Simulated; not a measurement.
**Run report: HCl, single-point calculation**

HCl, computed with RKS PBE0-D4/def2-TZVPP.

The geometry comes from this level: PBE0-D4/def2-TZVP.

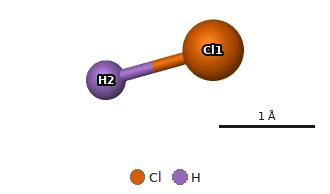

Fig. 1: The input geometry (ball-and-stick view, seen at a tilt; atoms are numbered from 1 in the order of the input). Bond lengths as drawn: Cl–H 1.28 Å.

### The input
```yaml
crystal:
  periodic: [false, false, false]
  atoms:
    - {symbol: Cl, position_ang: [-2.505824, 1.256151, -0.886478]}
    - {symbol: H, position_ang: [-2.489502, 0.649831, 0.239398]}
basis:
  gaussian: {orbitals: def2-TZVPP}
hamiltonian: {xc: pbe0, dispersion: d4}
output: {orbitals: {seedname: orbitals}}
```

Run as:
```bash
dft run in.yaml --threads 4 --pin off --events-out ev --progress --plain --max-ram 9574MiB
```

### What the program printed
```
Functional definition: PBE0
  name "PBE0"
  cite "Adamo & Barone, J. Chem. Phys. 110, 6158 (1999) doi:10.1063/1.478522"
  cite "Perdew, Burke & Ernzerhof, Phys. Rev. Lett. 77, 3865 (1996) doi:10.1103/PhysRevLett.77.3865"
  parent pbe
  parameter a = 0.25
  parameter kappa = 0.804
  parameter beta = 0.06672455060314922
  exchange = (1 - a)*pbe_x(kappa = kappa, mu = beta*pi^2/3) + a*exact_x
  correlation = pbe_c(beta = beta)
384 factors; their error is unknown
mean field evaluation 1: about -12535.0977 eV, gradient 9.4e0 eV
mean field evaluation 2: about -12535.1789 eV, gradient 8.6e0 eV
mean field evaluation 4: about -12535.3125 eV, gradient 2.7e-1 eV
mean field evaluation 8: about -12535.3460 eV, gradient 2.4e-4 eV
mean field -12535.34597564 eV, -460.6654678420 hartree, gradient 3.6e-5 eV, S^2 0.000000; 0 other end points of the search recorded, 0 dependent functions left out
reference -12535.34599128 eV, -460.6654684169 hartree; 9, 9 occupied and 47, 47 virtual orbitals, 384 factors
Total energy: -12535.35056918 eV, -460.6656366517 hartree
```

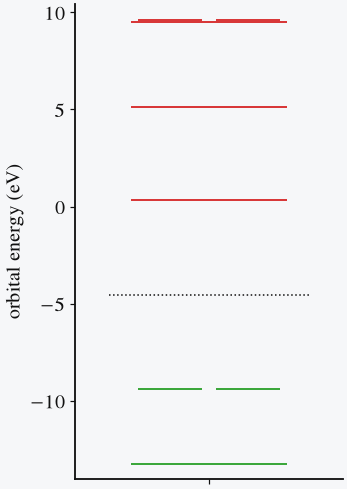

Fig. 2: Orbital energies near the frontier; the dotted line parts filled from empty levels, and levels within 0.02 eV of each other stand side by side. Highest filled −9.42 eV, lowest empty 0.34 eV, 9.76 eV apart.

### Key numbers

```csv
quantity,value
outcome,converged
total energy,−12535.3506 eV
mean-field energy,−12535.3460 eV
dispersion energy,−0.0046 eV
SCF solution under orbital rotations,stable
HOMO,−9.42 eV
LUMO,0.34 eV
hardware,"4 threads of Arm Neoverse V1, 23 GiB of memory available, shared host"
peak memory,0.54 GiB
```

Timing: the PBE0-D4/def2-TZVPP run behind this (2 atoms in its input) needed 0.15 s of wall time on 4 threads of Arm Neoverse V1. The machine was shared with other jobs. The program was a development build.
